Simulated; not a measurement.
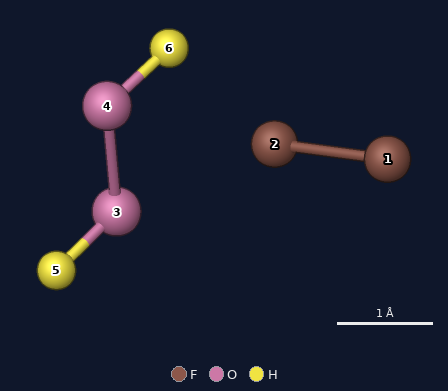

Fig. 1: The structure as given in the input (ball-and-stick view, seen at a tilt; atoms are numbered from 1 in the order of the input).

**Geometry relaxation, with input and output: H2O2F2**

- system: H2O2F2, SMILES FF.OO
- method: RKS PBE-D4/def2-SVP

Figures and captions count atoms from 1; the log counts them from 0 in places.

The input
```yaml
crystal:
  periodic: [false, false, false]
  atoms:
    - {symbol: F, position_ang: [-0.239200, 0.124600, -3.095000]}
    - {symbol: F, position_ang: [0.177700, -0.126200, -1.754900]}
    - {symbol: O, position_ang: [-0.608600, -0.048900, 1.546400]}
    - {symbol: O, position_ang: [0.647000, 0.050800, 0.890900]}
    - {symbol: H, position_ang: [-0.702300, -1.002700, 1.663900]}
    - {symbol: H, position_ang: [0.725300, 1.002400, 0.748800]}
basis:
  gaussian: {orbitals: def2-SVP}
hamiltonian: {xc: pbe, dispersion: d4}
relax: {f_tol: 0.03, max_steps: 250}
```

Run on 4 threads of Arm Neoverse V2, 23 GiB of memory available, shared host.

Launched with:
```bash
dft run in.yaml --threads 4 --pin off --events-out ev --progress --plain --max-ram 9574MiB
```

The program's output
```
Functional definition: PBE
  name "PBE"
  cite "Perdew, Burke & Ernzerhof, Phys. Rev. Lett. 77, 3865 (1996) doi:10.1103/PhysRevLett.77.3865"
  parent pbe
  parameter kappa = 0.804
  parameter beta = 0.06672455060314922
  exchange = pbe_x(kappa = kappa, mu = beta*pi^2/3)
  correlation = pbe_c(beta = beta)
698 factors; their error is unknown
mean field evaluation 1: about -9532.9949 eV, gradient 4.2e1 eV
mean field evaluation 2: about -9474.5874 eV, gradient 1.3e2 eV
mean field evaluation 4: about -9535.6186 eV, gradient 1.4e1 eV
mean field evaluation 8: about -9536.0645 eV, gradient 8.6e-1 eV
mean field evaluation 16: about -9536.0304 eV, gradient 1.5e-3 eV
mean field -9536.03038670 eV, -350.4426529578 hartree, gradient 2.5e-5 eV, S^2 0.000000; 1 other end points of the search recorded, 0 dependent functions left out
the calculation of the forces begins
reference -9536.03040363 eV, -350.4426535798 hartree; 18, 18 occupied and 48, 48 virtual orbitals, 698 factors
relax step   1: F+E_penalty+E_count = -9536.06723496 eV  Δ(F+E_penalty+E_count) = +0.000e0 eV  max|allowed force component| = 1.177e0 eV/Å  Δτ_max = 0.0000 Å  (53 SCF iters, accepted)
these checks for a lower state are left out or cut short: starts, cluster_reference, orbital_swaps, neighbouring_geometries, increment
698 factors; their error is unknown
mean field evaluation 32: about -9536.1724 eV, gradient 1.1e-5 eV
mean field -9536.17237642 eV, -350.4478709835 hartree, gradient 1.1e-5 eV, S^2 0.000000; 0 other end points of the search recorded, 0 dependent functions left out
the calculation of the forces begins
reference -9536.17239316 eV, -350.4478715987 hartree; 18, 18 occupied and 48, 48 virtual orbitals, 698 factors
relax step   2: F+E_penalty+E_count = -9536.21124280 eV  Δ(F+E_penalty+E_count) = -1.440e-1 eV  max|allowed force component| = 8.679e-1 eV/Å  Δτ_max = 0.1948 Å  (36 SCF iters, accepted)
these checks for a lower state are left out or cut short: starts, cluster_reference, orbital_swaps, neighbouring_geometries, increment
698 factors; their error is unknown
mean field -9536.22595186 eV, -350.4498398446 hartree, gradient 1.1e-5 eV, S^2 0.000000; 0 other end points of the search recorded, 0 dependent functions left out
the calculation of the forces begins
reference -9536.22596823 eV, -350.4498404463 hartree; 18, 18 occupied and 48, 48 virtual orbitals, 698 factors
relax step   3: F+E_penalty+E_count = -9536.26705691 eV  Δ(F+E_penalty+E_count) = -5.581e-2 eV  max|allowed force component| = 5.662e-1 eV/Å  Δτ_max = 0.1950 Å  (36 SCF iters, accepted)
these checks for a lower state are left out or cut short: starts, cluster_reference, orbital_swaps, neighbouring_geometries, increment
698 factors; their error is unknown
mean field -9536.24236216 eV, -350.4504429123 hartree, gradient 9.8e-6 eV, S^2 0.000000; 0 other end points of the search recorded, 0 dependent functions left out
the calculation of the forces begins
reference -9536.24237846 eV, -350.4504435112 hartree; 18, 18 occupied and 48, 48 virtual orbitals, 698 factors
relax step   4: F+E_penalty+E_count = -9536.28343420 eV  Δ(F+E_penalty+E_count) = -1.638e-2 eV  max|allowed force component| = 5.690e-1 eV/Å  Δτ_max = 0.0793 Å  (36 SCF iters, accepted)
these checks for a lower state are left out or cut short: starts, cluster_reference, orbital_swaps, neighbouring_geometries, increment
698 factors; their error is unknown
mean field -9536.25475191 eV, -350.4508982269 hartree, gradient 1.0e-5 eV, S^2 0.000000; 0 other end points of the search recorded, 0 dependent functions left out
the calculation of the forces begins
reference -9536.25476808 eV, -350.4508988214 hartree; 18, 18 occupied and 48, 48 virtual orbitals, 698 factors
relax step   5: F+E_penalty+E_count = -9536.29580344 eV  Δ(F+E_penalty+E_count) = -1.237e-2 eV  max|allowed force component| = 6.292e-1 eV/Å  Δτ_max = 0.1550 Å  (36 SCF iters, accepted)
these checks for a lower state are left out or cut short: starts, cluster_reference, orbital_swaps, neighbouring_geometries, increment
698 factors; their error is unknown
mean field evaluation 64: about -9536.2670 eV, gradient 2.3e-5 eV
mean field -9536.26702918 eV, -350.4513494083 hartree, gradient 2.3e-5 eV, S^2 0.000000; 0 other end points of the search recorded, 0 dependent functions left out
the calculation of the forces begins
reference -9536.26704535 eV, -350.4513500025 hartree; 18, 18 occupied and 48, 48 virtual orbitals, 698 factors
relax step   6: F+E_penalty+E_count = -9536.30875692 eV  Δ(F+E_penalty+E_count) = -1.295e-2 eV  max|allowed force component| = 2.097e-1 eV/Å  Δτ_max = 0.0699 Å  (30 SCF iters, accepted)
these checks for a lower state are left out or cut short: starts, cluster_reference, orbital_swaps, neighbouring_geometries, increment
698 factors; their error is unknown
mean field -9536.27010542 eV, -350.4514624582 hartree, gradient 1.1e-5 eV, S^2 0.000000; 0 other end points of the search recorded, 0 dependent functions left out
the calculation of the forces begins
reference -9536.27012153 eV, -350.4514630504 hartree; 18, 18 occupied and 48, 48 virtual orbitals, 698 factors
relax step   7: F+E_penalty+E_count = -9536.31198780 eV  Δ(F+E_penalty+E_count) = -3.231e-3 eV  max|allowed force component| = 1.690e-1 eV/Å  Δτ_max = 0.0408 Å  (30 SCF iters, accepted)
these checks for a lower state are left out or cut short: starts, cluster_reference, orbital_swaps, neighbouring_geometries, increment
698 factors; their error is unknown
mean field -9536.27088205 eV, -350.4514909987 hartree, gradient 1.3e-5 eV, S^2 0.000000; 0 other end points of the search recorded, 0 dependent functions left out
the calculation of the forces begins
reference -9536.27089812 eV, -350.4514915893 hartree; 18, 18 occupied and 48, 48 virtual orbitals, 698 factors
relax step   8: F+E_penalty+E_count = -9536.31283642 eV  Δ(F+E_penalty+E_count) = -8.486e-4 eV  max|allowed force component| = 3.646e-2 eV/Å  Δτ_max = 0.0147 Å  (30 SCF iters, accepted)
these checks for a lower state are left out or cut short: starts, cluster_reference, orbital_swaps, neighbouring_geometries, increment
698 factors; their error is unknown
mean field -9536.27110222 eV, -350.4514990897 hartree, gradient 1.1e-5 eV, S^2 0.000000; 0 other end points of the search recorded, 0 dependent functions left out
the calculation of the forces begins
reference -9536.27111826 eV, -350.4514996795 hartree; 18, 18 occupied and 48, 48 virtual orbitals, 698 factors
relax step   9: F+E_penalty+E_count = -9536.31309153 eV  Δ(F+E_penalty+E_count) = -2.551e-4 eV  max|allowed force component| = 2.516e-2 eV/Å  Δτ_max = 0.0244 Å  (30 SCF iters, accepted)
698 factors; their error is unknown
mean field evaluation 96: about -9536.3065 eV, gradient 2.0e-1 eV
```

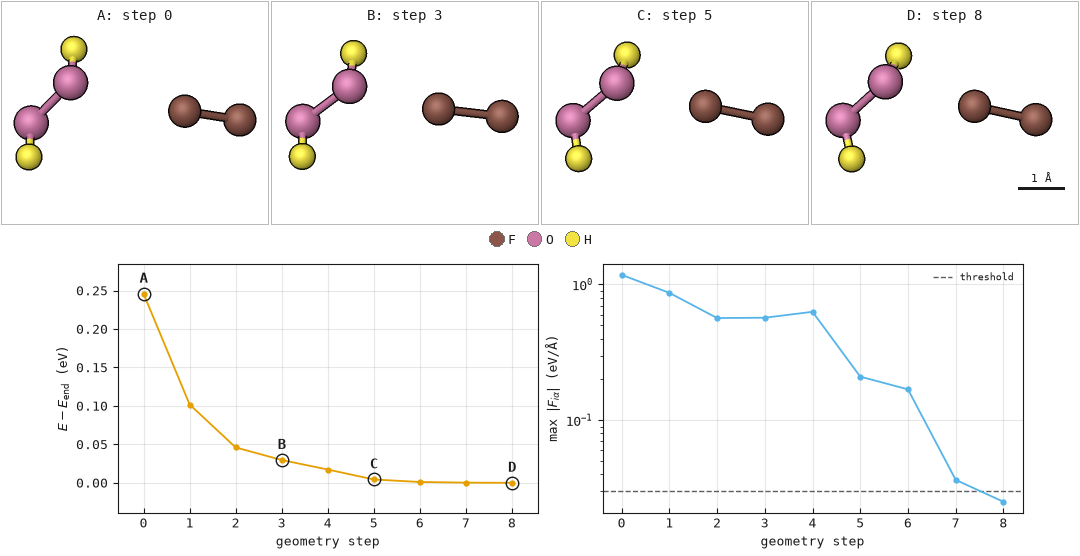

Fig. 2: Frames of the relaxation (ball-and-stick view, seen at a tilt) above the curves, on which the letters mark them (the first geometry is step 0 here and step 1 in the log).

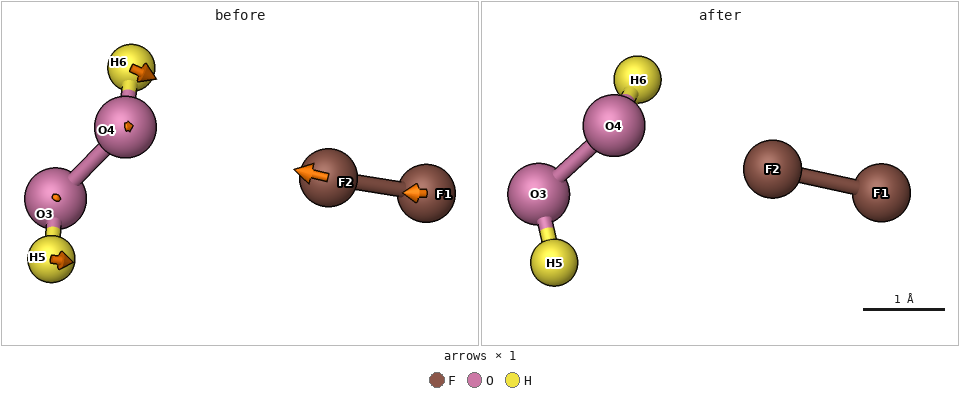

Fig. 3: Before (left) and after (right) the relaxation, at one scale (ball-and-stick view, seen at a tilt). The orange arrows give the displacements, at true length. The atom that moves furthest after the best rigid fit is F2 (0.46 Å). Largest moves by element: F 0.46 Å, H 0.37 Å, O 0.11 Å. Distances before and after: F1–F2 1.426 → 1.521 Å, O3–H5 0.966 → 0.982 Å, O3–O4 1.420 → 1.434 Å. Among the angles that change: O4–O3–H5 102.2° → 99.5°. After 8 geometry steps the energy has fallen by 0.246 eV. The largest force component goes from 1.2 to 0.025 eV/Å. (Atoms are counted from 1 in the order of the input.)

```
mean field -9536.27110222 eV, -350.4514990897 hartree, gradient 1.1e-5 eV, S^2 0.000000; 1 other end points of the search recorded, 0 dependent functions left out
the calculation of the forces begins
reference -9536.27111826 eV, -350.4514996795 hartree; 18, 18 occupied and 48, 48 virtual orbitals, 698 factors
Total energy: -9536.31310758 eV, -350.4530427582 hartree
Atom 0 at    -0.218284     0.078383    -2.771331 Å, force     0.002831     0.001111     0.012146 eV/Å
Atom 1 at     0.182593    -0.028857    -1.308518 Å, force    -0.001253    -0.001492    -0.009177 eV/Å
Atom 2 at    -0.531918    -0.036382     1.520734 Å, force    -0.014459    -0.021617     0.003532 eV/Å
Atom 3 at     0.702065     0.033587     0.793174 Å, force    -0.000526    -0.006873    -0.002639 eV/Å
Atom 4 at    -0.757941    -0.979414     1.365403 Å, force     0.012483     0.025159     0.000529 eV/Å
Atom 5 at     0.623385     0.932681     0.400639 Å, force     0.000925     0.003712    -0.004390 eV/Å
Dipole moment:    -0.059342    -0.023330     0.393811 e Å
```

Trajectory as extended XYZ (Å, eV, eV/Å), 9 frames, from step=1 to step=9
```
6
Properties=species:S:1:pos:R:3:forces:R:3 step=1 energy=-9536.06724
F    -0.2392    0.1246   -3.0950   -0.2410   0.1246  -0.8474
F     0.1777   -0.1262   -1.7549    0.2835  -0.0663   1.1089
O    -0.6086   -0.0489    1.5464   -0.8324   1.0991   0.3747
O     0.6470    0.0508    0.8909    0.8008  -1.1772  -0.5020
H    -0.7023   -1.0027    1.6639    0.2487  -0.6750  -0.1010
H     0.7253    1.0024    0.7488   -0.2598   0.6948  -0.0332
6
Properties=species:S:1:pos:R:3:forces:R:3 step=2 energy=-9536.21124
F    -0.1946    0.0651   -3.0102   -0.1118   0.0419  -0.5830
F     0.1567   -0.0111   -1.5991    0.1389  -0.0171   0.8679
O    -0.5893   -0.0378    1.5500   -0.2026   0.2868   0.1334
O     0.6182    0.0111    0.7704    0.1912  -0.3292  -0.2789
H    -0.6995   -1.0052    1.6233    0.0628  -0.1649  -0.0695
H     0.7084    0.9779    0.6657   -0.0784   0.1824  -0.0699
6
Properties=species:S:1:pos:R:3:forces:R:3 step=3 energy=-9536.26706
F    -0.1178    0.0477   -2.9074   -0.0547   0.0554  -0.2594
F     0.0943    0.0283   -1.4186    0.0134  -0.0557   0.1335
O    -0.5481   -0.0311    1.5596    0.3186  -0.3104  -0.3250
O     0.5759   -0.0082    0.6260   -0.2722   0.2436   0.5662
H    -0.6979   -1.0053    1.5625   -0.0286   0.2180   0.0230
H     0.6935    0.9686    0.5780    0.0235  -0.1510  -0.1384
6
Properties=species:S:1:pos:R:3:forces:R:3 step=4 energy=-9536.28343
F    -0.1404    0.1198   -2.9031    0.0086  -0.0505   0.1667
F     0.1244   -0.0446   -1.4106    0.0247   0.1116  -0.1090
O    -0.5812   -0.0198    1.5131    0.3262  -0.3682  -0.1749
O     0.6180   -0.0177    0.6884   -0.3452   0.5690   0.1995
H    -0.6858   -0.9968    1.5928   -0.0638   0.2234   0.0094
H     0.6649    0.9592    0.5195    0.0495  -0.4854  -0.0917
6
Properties=species:S:1:pos:R:3:forces:R:3 step=5 energy=-9536.29580
F    -0.1723    0.0905   -2.8610    0.0027  -0.0312   0.0072
F     0.1505   -0.0485   -1.3894   -0.0054   0.0884   0.0865
O    -0.5086   -0.0457    1.5771   -0.0001   0.0812  -0.0567
O     0.6592    0.0258    0.7325   -0.0866  -0.6292   0.1923
H    -0.7652   -0.9895    1.4598    0.2096   0.1429  -0.1162
H     0.6364    0.9674    0.4812   -0.1202   0.3480  -0.1131
6
Properties=species:S:1:pos:R:3:forces:R:3 step=6 energy=-9536.30876
F    -0.1904    0.0725   -2.8128   -0.0144   0.0314   0.0079
F     0.1584   -0.0045   -1.3357    0.0314  -0.0494  -0.0043
O    -0.5409   -0.0339    1.5184    0.1012  -0.0128  -0.0224
O     0.6828    0.0118    0.7575   -0.1934   0.2097   0.0337
H    -0.7469   -0.9905    1.4372    0.0381   0.0231  -0.0385
H     0.6368    0.9446    0.4355    0.0371  -0.2020   0.0237
6
Properties=species:S:1:pos:R:3:forces:R:3 step=7 energy=-9536.31199
F    -0.2038    0.0828   -2.7892   -0.0014   0.0019  -0.0052
F     0.1757   -0.0285   -1.3209   -0.0071   0.0017  -0.0062
O    -0.5291   -0.0340    1.5263   -0.0391  -0.1205   0.0083
O     0.6900    0.0220    0.7709   -0.0306   0.1690  -0.0161
H    -0.7551   -0.9826    1.3980    0.0278   0.0923   0.0048
H     0.6222    0.9401    0.4151    0.0504  -0.1444   0.0144
6
Properties=species:S:1:pos:R:3:forces:R:3 step=8 energy=-9536.31284
F    -0.2116    0.0859   -2.7797    0.0020  -0.0044   0.0094
F     0.1800   -0.0327   -1.3148   -0.0010   0.0103  -0.0129
O    -0.5370   -0.0330    1.5163    0.0078   0.0170   0.0171
O     0.6949    0.0280    0.7833   -0.0072  -0.0199   0.0272
H    -0.7506   -0.9815    1.3885   -0.0155  -0.0365  -0.0045
H     0.6241    0.9332    0.4065    0.0140   0.0334  -0.0364
6
Properties=species:S:1:pos:R:3:forces:R:3 step=9 energy=-9536.31309
F    -0.2183    0.0784   -2.7713    0.0028   0.0011   0.0121
F     0.1826   -0.0289   -1.3085   -0.0013  -0.0015  -0.0092
O    -0.5319   -0.0364    1.5207   -0.0145  -0.0216   0.0035
O     0.7021    0.0336    0.7932   -0.0005  -0.0069  -0.0026
H    -0.7579   -0.9794    1.3654    0.0125   0.0252   0.0005
H     0.6234    0.9327    0.4006    0.0009   0.0037  -0.0044
```

Summary

```csv
quantity,value
outcome,converged
total energy,−9536.3131 eV
mean-field energy,−9536.2711 eV
dispersion energy,−0.0420 eV
SCF solution under orbital rotations,stable
largest force (length of the vector) at the end,0.028 eV/Å
dipole moment,1.92 D
wall time,4.1 s (CPU time 13 s)
peak memory,0.11 GiB
```
